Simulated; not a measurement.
# TiRu (Pm-3m): Grüneisen parameters

Does TiRu (Pm-3m) expand much on heating, by its phonons?

Program: an electronic-structure code. Level of theory: DFT PBEsol, scalar-relativistic, plane waves, PAW; PAW set soft_1. Results are calculated unless marked as measured.

### Step 1. Starting point

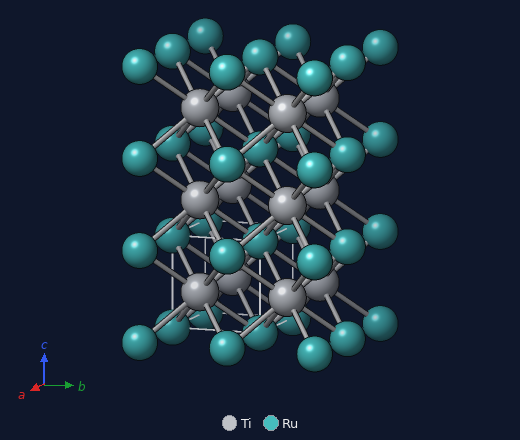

The starting structure, seen slightly off an axis (titanium light grey, ruthenium teal). 2×2×3 cells are drawn. Some periodic images of atoms are drawn too.

### Step 2. Phonons on a q mesh

The cell comes from relaxations at this level that are not shown. Stability and thermal properties need the whole zone. Linear response on a 4×4×4 q mesh gives force constants as far as a supercell of that size would.

File input.yaml:

```yaml
crystal:
  lattice:
    - [3.0459098785, 0.0, 0.0]
    - [0.0, 3.0459098785, 0.0]
    - [0.0, 0.0, 3.0459098785]
  atoms:
    - { symbol: Ti, position: [0.5, 0.5, 0.5] }
    - { symbol: Ru, position: [0.0, 0.0, 0.0] }
kpoints:
  mp_grid: { grid: [16, 16, 16] }
hamiltonian:
  xc: pbesol
  pseudopotentials: { kind: paw, paw: { folder: soft_1 }, xc_functional: pbe }
scf:
  occupations: { method: methfessel_paxton, width: 0.2 }
output:
  eigenvalues: true
phonons:
  method: dfpt
  qmesh: [4, 4, 4]
  temperatures: { t_max: 1000, t_step: 50 }
  qpath:
    path:
      - [[0.0, 0.0, 0.0], [0.0, 0.5, 0.0], [0.5, 0.5, 0.0], [0.0, 0.0, 0.0], [0.5, 0.5, 0.5], [0.0, 0.5, 0.0]]
      - [[0.5, 0.5, 0.5], [0.5, 0.5, 0.0]]
    npoints: 10
```

Command:

```sh
dft run input.yaml --threads 4 --pin off --max-ram 10240MiB --backend cpu --events-out ev --progress --plain --runs-dir out
```

Numbers of over 12 decimals in the logs are rounded to 6 here.

The log of the run:

```text
Engine: dft, x86_64-unknown-linux-gnu
Pseudopotentials: kind: paw
Pseudopotential: Ti, paw, valence charge 12, recommended cutoff 420 eV (normal), soft_1/Ti.paw
Pseudopotential: Ru, paw, valence charge 16, recommended cutoff 420 eV (normal), soft_1/Ru.paw
Functional definition: PBEsol
  exchange = pbesol_x
  correlation = pbesol_c
Crystal: 2 atoms, lattice volume = 28.259 Å³
Basis set: ecut = 420 eV, 515 PW (Γ), exchange–correlation on 48×48×48 points (8 copies of the dense FFT grid, shifted against one another)
Bands: 18, of which v1, the nominal top of the filled ones, is band 14 counted from 1 (13 counted from 0)
Symmetry: 48 space group operations
k-points: 165 of 4096
Non-local potential: Ti, projectors of the file, l = 0: 3, l = 1: 2, l = 2: 3, l = 3: 1
Non-local potential: Ru, projectors of the file, l = 0: 3, l = 1: 2, l = 2: 2, l = 3: 1
PAW form: soft (Blöchl's): semilocal exchange-correlation on the pseudo side does not see the compensation charge
PAW frozen core: Ti, regenerated for the run's functional, and the local potential with it (the file was generated under x = pbe(κ = 0.804, μ = 0.219515), c = pbe(β = 0.066725))
PAW frozen core: Ru, regenerated for the run's functional, and the local potential with it (the file was generated under x = pbe(κ = 0.804, μ = 0.219515), c = pbe(β = 0.066725))
PAW one-centre angular grid: Ti, 590 points (default); XC on 64 Gauss nodes
PAW one-centre angular grid: Ru, 590 points (default); XC on 64 Gauss nodes
Initial density: superposition of atomic densities (chi_scale 0.1, normalization cell, long waves kept (reshape's long-wave potential 0.00 eV rms))
Initial wavefunctions: pseudopotential atomic-orbital guess
Functional: x = pbesol(κ = 0.804, μ = 0.123457), c = pbesol(β = 0.046)
SCF iter   1: F=—  HF=-8296.466187 eV  |F-HF|=—  |Δ(HF+E_count)|=         —  Δρ=3.10e-1  dr2=4.52e1  ethr=3.10e-3  ⟨swp⟩=4.9  Hψ=25437  notcnv=0
automatic band count: the SCF goes on with 22 bands, as 18 were too few: they end inside the smearing window of the response
preconditioner: auto → none  [metal: Δε(μ)=0.013 eV  Ē_g=7.751 eV  σ=0.200 eV  W_gap=0.05  n_scr=6 (ndim 8)  ℏωp=24.2 eV  f_vac=0.000  D(μ)=1.22/eV (n_scr^D=6)  sad-step TF]
SCF iter   2: F=—  HF=-8294.453978 eV  |F-HF|=—  |Δ(HF+E_count)|=    2.01e0  S|Δr|=    0.00e0  Δρ=2.47e-1  dr2=2.93e1  ethr=3.10e-3  ⟨swp⟩=2.7  Hψ=7661  notcnv=0  defer=388
SCF iter   3: F=—  HF=-8292.038186 eV  |F-HF|=—  |Δ(HF+E_count)|=    2.42e0  S|Δr|=    0.00e0  Δρ=4.49e-2  dr2=1.04e0  ethr=3.10e-3  ⟨swp⟩=2.5  Hψ=6198  notcnv=0  defer=388
SCF iter   4: F=—  HF=-8291.964467 eV  |F-HF|=—  |Δ(HF+E_count)|=   7.37e-2  S|Δr|=    0.00e0  Δρ=1.13e-2  dr2=4.92e-2  ethr=3.10e-3  ⟨swp⟩=1.2  Hψ=4990  notcnv=0  defer=343
SCF iter   5: F=—  HF=-8291.958407 eV  |F-HF|=—  |Δ(HF+E_count)|=   6.06e-3  S|Δr|=    0.00e0  Δρ=1.95e-3  dr2=1.75e-3  ethr=1.76e-4  ⟨swp⟩=2.0  Hψ=3985  notcnv=0  defer=343
SCF iter   6: F=—  HF=-8291.958264 eV  |F-HF|=—  |Δ(HF+E_count)|=   1.43e-4  S|Δr|=    0.00e0  Δρ=2.39e-4  dr2=2.01e-5  ethr=6.23e-6  ⟨swp⟩=1.0  Hψ=3279  notcnv=0  defer=343
SCF iter   7: F=—  HF=-8291.958261 eV  |F-HF|=—  |Δ(HF+E_count)|=   2.94e-6  S|Δr|=    0.00e0  Δρ=5.08e-5  dr2=7.09e-7  ethr=7.18e-8  ⟨swp⟩=2.2  Hψ=4453  notcnv=0  defer=343
SCF iter   8: F=—  HF=-8291.958261 eV  |F-HF|=—  |Δ(HF+E_count)|=   8.51e-8  S|Δr|=    0.00e0  Δρ=1.09e-5  dr2=4.25e-8  ethr=2.53e-9  ⟨swp⟩=2.0  Hψ=5095  notcnv=0  defer=343
SCF iter   9: F=—  HF=-8291.958261 eV  |F-HF|=—  |Δ(HF+E_count)|=   4.82e-9  S|Δr|=    0.00e0  Δρ=9.24e-7  dr2=2.74e-10  ethr=1.52e-10  ⟨swp⟩=1.0  Hψ=3274  notcnv=0  defer=343
SCF iter  10: F=-8291.958261 eV  HF=-8291.958261 eV  |F-HF|=7.28e-12  |Δ(HF+E_count)|=  1.82e-11  S|Δr|=    0.00e0  Δρ=1.48e-7  dr2=8.04e-12  ethr=1.00e-12  ⟨swp⟩=9.2  Hψ=18714  notcnv=0
SCF 1 converged in 10 iterations: F = -8291.958261 eV  dr2 = 8.04e-12
  greatest PAW one-centre occupation: 1.000 electrons in one spin orbital (limit 2), on the Ru atom at site 1 (counted from 0), in its partial waves of l = 0
Initial density: read from a saved state, or passed on in memory by an earlier SCF of this step, an earlier step, the calling program or the single point that the run made first
iter 1 solved again at ethr=2.11e-9 eV; its pass at ethr=3.10e-3 eV (dr2=5.92e-7 eV) is discarded
SCF iter   1: F=—  HF=-8291.958261 eV  |F-HF|=—  |Δ(HF+E_count)|=         —  Δρ=8.47e-7  dr2=3.60e-10  ethr=2.11e-9  ⟨swp⟩=4.0  Hψ=22261  notcnv=0
preconditioner: auto → none  [metal: Δε(μ)=0.025 eV  Ē_g=4.549 eV  σ=0.200 eV  W_gap=0.11  n_scr=6 (ndim 8)  ℏωp=24.2 eV  f_vac=0.000  D(μ)=0.59/eV (n_scr^D=0)]
SCF iter   2: F=—  HF=-8291.958261 eV  |F-HF|=—  |Δ(HF+E_count)|=   5.53e-8  S|Δr|=    0.00e0  Δρ=4.36e-7  dr2=9.15e-11  ethr=1.29e-12  ⟨swp⟩=2.6  Hψ=4874  notcnv=0
SCF iter   3: F=—  HF=-8291.958261 eV  |F-HF|=—  |Δ(HF+E_count)|=  5.46e-12  S|Δr|=    0.00e0  Δρ=2.23e-7  dr2=2.50e-11  ethr=1.00e-12  ⟨swp⟩=1.0  Hψ=2970  notcnv=0
SCF iter   4: F=-8291.958261 eV  HF=-8291.958261 eV  |F-HF|=7.28e-12  |Δ(HF+E_count)|=  1.82e-12  S|Δr|=    0.00e0  Δρ=1.41e-7  dr2=9.92e-12  ethr=1.00e-12  ⟨swp⟩=1.6  Hψ=3798  notcnv=0
SCF 2 converged in 4 iterations: F = -8291.958261 eV  dr2 = 9.92e-12
phonons: the bands overlap, so this run is a metal and interpolates without the dipole-dipole term. If the crystal is really an insulator or semiconductor, its LO-TO splitting is missing
NSCF: frozen V_eff on 165 k-points
NSCF: frozen V_eff on 405 k-points
DFPT response loops at q = (0, 0, 0) (fractional): preconditioner auto → Kerker (q_TF=auto, 2.724 Å⁻¹) (partly filled bands, converged f_vac=0.000); β = 1.00, the filter's whole step (`scf.mixing.beta` (0.50) is not read by the response loops under this deck's `scf.mixing.preconditioner`; to damp them name `kerker` or `kerker_dos`, under which they read `scf.mixing.beta`, and type it under 1.00, their step now; both keys bind the ground state too); Broyden in place of MSR1
NSCF: frozen V_eff on 2592 k-points
DFPT response loops at q = (0, 0, 0.25) (fractional): mixed as the last ones told, above
NSCF: frozen V_eff on 1458 k-points
DFPT response loops at q = (0, 0, -0.5) (fractional): mixed as the last ones told, above
NSCF: frozen V_eff on 4608 k-points
DFPT response loops at q = (0, 0.25, 0.25) (fractional): mixed as the last ones told, above
NSCF: frozen V_eff on 2592 k-points
DFPT response loops at q = (0, 0.25, -0.5) (fractional): mixed as the last ones told, above
NSCF: frozen V_eff on 1458 k-points
DFPT response loops at q = (0, -0.5, -0.5) (fractional): mixed as the last ones told, above
NSCF: frozen V_eff on 4352 k-points
DFPT response loops at q = (0.25, 0.25, 0.25) (fractional): mixed as the last ones told, above
NSCF: frozen V_eff on 4608 k-points
DFPT response loops at q = (0.25, 0.25, -0.5) (fractional): mixed as the last ones told, above
NSCF: frozen V_eff on 2592 k-points
DFPT response loops at q = (0.25, -0.5, -0.5) (fractional): mixed as the last ones told, above
NSCF: frozen V_eff on 810 k-points
DFPT response loops at q = (-0.5, -0.5, -0.5) (fractional): mixed as the last ones told, above
SCF converged after 10 iterations
Stability not checked: this state was not tested for a lower state beside it, because cold or Methfessel-Paxton smearing, or corrected tetrahedra, fill the levels in a way that the test cannot read (fill_not_monotonic; see scf.lower_state_search)
Free energy (F): -8291.958261 eV
Harris-Foulkes:  -8291.958261 eV  (|F-HF|=7.28e-12)
Internal energy: -8291.957361 eV  (E = F + TS)
E sigma→0 (E₀):  -8291.958036 eV
Entropy (-TS):   -0.000901 eV (-0.450 meV/atom)
Fermi energy:    19.489185 eV
--- Per-component energies (eV) ---
  E_band       = -203.619873
  E_kinetic    = 742.799873
  E_local      = -2114.954662  (includes V_loc(G=0)·N_el)
  E_nonlocal   = 476.745890
  E_hartree    = 756.949529
  E_xc         = -285.817182
  E_vxc        = -361.469727  (∫ρ·V_xc dr)
  E_paw        = -4457.482823  (= ΣΔE_a)
  E_vpaw       = -460.640886  (= ΣTr[D̂ρ^β])
  E_aug_tail   = 0.000573  (compensation charges beyond the density's cutoff)
  E_ewald      = -3410.591240
  E_core_change = 0.392681  (= ΣΔE_core)
  E_smearing   = -0.000901  (= −TS)
  E_closure    = 0.000000  (closes the sum)
  Σ components = -8291.958261   (vs F -8291.958261, Δ=0.00e0)
--- Band table (eV; the first three rows and the last of 165) ---
  k-point 0: bands = [... 10 lower, 14.3740, 17.9562, 17.9562, 17.9562, 21.0375, 21.0375, 22.8421, 22.8421, ... 4 higher]
  k-point 1: bands = [... 10 lower, 14.4367, 17.9428, 17.9428, 17.9837, 20.9597, 21.0655, 22.6868, 22.6868, ... 4 higher]
  k-point 2: bands = [... 10 lower, 14.6183, 17.9061, 17.9061, 18.0647, 20.7347, 21.1455, 22.2906, 22.2906, ... 4 higher]
  k-point 164: bands = [... 10 lower, 15.9616, 18.0058, 18.0058, 18.0058, 20.0768, 20.0768, 22.4862, 22.4862, ... 4 higher]
--- Phonons (Γ-DFPT): 2 representative perturbations + reference (Σ response iterations 6) ---
  ASR residual: 7.423e-5 → 0.000e0 eV/Å²; symmetrization residual: 7.097e-6 eV/Å²
  ASR residual per site (eV/Å²): 7.42e-5 6.47e-5
  Γ frequencies (cm⁻¹): 0.00 0.00 0.00 229.86 229.86 229.86
--- Phonons (arbitrary-q DFPT): 10 irreducible q on the 4×4×4 mesh ---
  q = [0.0000, 0.0000, 0.0000] (star 1, of the zone-centre solve; hermiticity 2.25e-6, symmetrization 1.32e-12): -0.00 -0.00 0.00 229.86 229.86 229.86
  q = [0.0000, 0.0000, 0.2500] (star 6, 4 solved perturbations in 4032 linear systems a pass and spin channel, the states on 1296 of 4096 k-point pairs; hermiticity 8.81e-7, symmetrization 3.40e-13): 89.05 89.05 165.24 219.59 219.59 310.63
  q = [0.0000, 0.0000, -0.5000] (star 3, 4 solved perturbations in 2268 linear systems a pass and spin channel, the states on 729 of 4096 k-point pairs; hermiticity 2.70e-14, symmetrization 1.44e-13): 168.07 168.07 171.17 171.17 222.34 379.93
  q = [0.0000, 0.2500, 0.2500] (star 12, 4 solved perturbations in 7056 linear systems a pass and spin channel, the states on 2304 of 4096 k-point pairs; hermiticity 9.94e-7, symmetrization 4.29e-14): 121.86 140.16 195.66 208.91 264.83 292.57
  q = [0.0000, 0.2500, -0.5000] (star 12, 6 solved perturbations on 1296 of 4096 k-point pairs; hermiticity 5.50e-7, symmetrization 1.52e-14): 168.53 184.75 191.95 196.67 253.12 332.68
  q = [0.0000, -0.5000, -0.5000] (star 3, 4 solved perturbations in 2268 linear systems a pass and spin channel, the states on 729 of 4096 k-point pairs; hermiticity 5.59e-7, symmetrization 1.02e-13): 169.27 192.45 204.37 204.37 294.31 294.31
  q = [0.2500, 0.2500, 0.2500] (star 8, 2 solved perturbations on 2176 of 4096 k-point pairs; hermiticity 7.65e-7, symmetrization 7.86e-13): 165.55 165.55 203.71 260.11 260.11 279.07
  q = [0.2500, 0.2500, -0.5000] (star 12, 4 solved perturbations in 7056 linear systems a pass and spin channel, the states on 2304 of 4096 k-point pairs; hermiticity 2.26e-7, symmetrization 1.05e-13): 194.45 200.24 202.48 234.83 255.72 307.47
  q = [0.2500, -0.5000, -0.5000] (star 6, 4 solved perturbations in 4032 linear systems a pass and spin channel, the states on 1296 of 4096 k-point pairs; hermiticity 4.34e-7, symmetrization 1.38e-13): 206.47 213.49 213.49 244.83 291.76 291.76
  q = [-0.5000, -0.5000, -0.5000] (star 1, 2 solved perturbations on 405 of 4096 k-point pairs; hermiticity 5.48e-14, symmetrization 1.61e-13): 228.65 228.65 228.65 277.58 277.58 277.58
  sum rule: each row above includes the acoustic sum rule's correction from the zone centre's row sums; it moved no ω² by more than (0.65 cm⁻¹)²
  mesh force constants: q→R imaginary residual 1.10e-18; ASR residual 7.423e-5 → 0.000e0 eV/Å²; symmetrization residual 8.882e-15 eV/Å²
  interpolated dispersion: 62 rows × 6 modes
  density of states and harmonic sums: on the 20×20×20 q-mesh, interpolated from the force constants of a 4×4×4 supercell (no non-analytic term)
  largest difference from the sums on the solved wave vectors: F 1.08e-2 eV, S 1.48e-5 and C_V 4.01e-6 eV/K
  zero-point energy: 0.080999 eV/cell   skipped modes (ω ≤ 0): 3   left out of the sums: 6.25e-5 of the cell's modes: C_V's classical limit lies that fraction below 3 k_B per atom; for a crystal, a wire or a layer, F and S can be off by more, and a phonons.interpolated_qmesh denser along its periods is the remedy for the sampling
```

The job ended after 3.3 min (4 threads of AMD EPYC 9R45, shared host; peak memory 3.4 GiB).

The column dr2 measures how far the density is from self-consistency, as an energy; F and HF (Harris–Foulkes) agree once it is small.

This step gave:

```
volume per atom                                         : 14.13 Å³
gap on the k-mesh                                       : 0 eV
sum-rule residual before enforcement                    : 7.42e-5 eV/Å²
lowest frequency on the path                            : 0 cm⁻¹
point group                                             : m-3m
highest frequency on the path or at a solved wavevector : 379.9 cm⁻¹
mean frequency                                          : 217.8 cm⁻¹
Debye temperature (second moment)                       : 419 K
logarithmic mean frequency                              : 208.7 cm⁻¹
highest optical mode at the zone centre (no LO-TO term) : 229.9 cm⁻¹
lowest optical zone-centre mode                         : 229.9 cm⁻¹
lowest mode on the q mesh (acoustic modes at Γ apart)   : 89.05 cm⁻¹
zero-point energy per atom                              : 40.5 meV
heat capacity at 300 K                                  : 22.68 J/(mol atoms K)
vibrational entropy at 300 K                            : 26.10 J/(mol atoms K)
```

Frequencies (cm⁻¹) solved at each irreducible wavevector; negative means imaginary. Frequencies by wavevector, by row:

```
q in reciprocal lattice units  star  mode 1  mode 2  mode 3  mode 4  mode 5  mode 6
                        0 0 0     1       0       0       0   229.9   229.9   229.9
                     0 0 0.25     6      89      89   165.2   219.6   219.6   310.6
                     0 0 -0.5     3   168.1   168.1   171.2   171.2   222.3   379.9
                  0 0.25 0.25    12   121.9   140.2   195.7   208.9   264.8   292.6
                  0 0.25 -0.5    12   168.5   184.8   191.9   196.7   253.1   332.7
                  0 -0.5 -0.5     3   169.3   192.4   204.4   204.4   294.3   294.3
               0.25 0.25 0.25     8   165.6   165.6   203.7   260.1   260.1   279.1
               0.25 0.25 -0.5    12   194.4   200.2   202.5   234.8   255.7   307.5
               0.25 -0.5 -0.5     6   206.5   213.5   213.5   244.8   291.8   291.8
               -0.5 -0.5 -0.5     1   228.7   228.7   228.7   277.6   277.6   277.6
```

Symmetry leaves 10 wavevectors to solve. The lowest mode among them, the acoustic zeros apart, lies at q = (0, 0, 0.25) and is real, 89.0 cm⁻¹.

### Step 3. Relaxing at another volume, volume ratio 0.97

The volume is scaled by 0.97 and held; symmetry leaves nothing to relax, so this is a single point. The modes can then be followed against volume.

input.yaml, the sections that differ from step 2:

```yaml
crystal:
  lattice:
    - [3.0151410084, 0.0, 0.0]
    - [0.0, 3.0151410084, 0.0]
    - [0.0, 0.0, 3.0151410084]
  atoms:
    - { symbol: Ti, position: [0.5, 0.5, 0.5] }
    - { symbol: Ru, position: [0.0, 0.0, 0.0] }
output:
  forces: true
  stress: true
  eigenvalues: true
# kpoints, hamiltonian, scf: as in step 2
# phonons: removed
```

The log of the run:

```text
[...]
Crystal: 2 atoms, lattice volume = 27.411 Å³
Basis set: ecut = 420 eV, 515 PW (Γ), exchange–correlation on 48×48×48 points (8 copies of the dense FFT grid, shifted against one another)
Bands: 18, of which v1, the nominal top of the filled ones, is band 14 counted from 1 (13 counted from 0)
Symmetry: 48 space group operations
[...]
k-points: 165 of 4096
[...]
--- Band table (eV; the first three rows and the last of 165) ---
  k-point 0: bands = [... 10 lower, 14.8642, 18.6085, 18.6085, 18.6085, 21.8053, 21.8053, 23.6976, 23.6976]
  k-point 1: bands = [... 10 lower, 14.9307, 18.5946, 18.5946, 18.6371, 21.7227, 21.8351, 23.5342, 23.5342]
  k-point 2: bands = [... 10 lower, 15.1236, 18.5567, 18.5567, 18.7214, 21.4840, 21.9201, 23.1179, 23.1179]
  k-point 164: bands = [... 10 lower, 16.5691, 18.6686, 18.6686, 18.6686, 20.8328, 20.8328, 23.3191, 23.3191]
[key lines of the parts left out:]
SCF converged after 8 iterations
Free energy (F): -8291.938663 eV
Fermi energy:    20.211358 eV
P = ⅓ Tr σ = 7.5987 GPa (75.987 kbar)
```

Elapsed: 0.66 s, on 4 threads; peak memory 0.42 GiB; 2.1 s of CPU time.

This step gave:

```
pressure        : 7.599 GPa
volume per atom : 13.71 Å³
```

The run ends at a pressure of 7.60 GPa.

[end of part 1 of 2]

[Logs are printed without paths, hosts, clocks, repeated set-up lines and the standing remarks that a program may print on its own settings, such as how far it seeks lower states.]

[Hosts, paths, dates, database ids (printed as entryN), source tags and the programs' standing remarks are cut or masked in the printed files.]
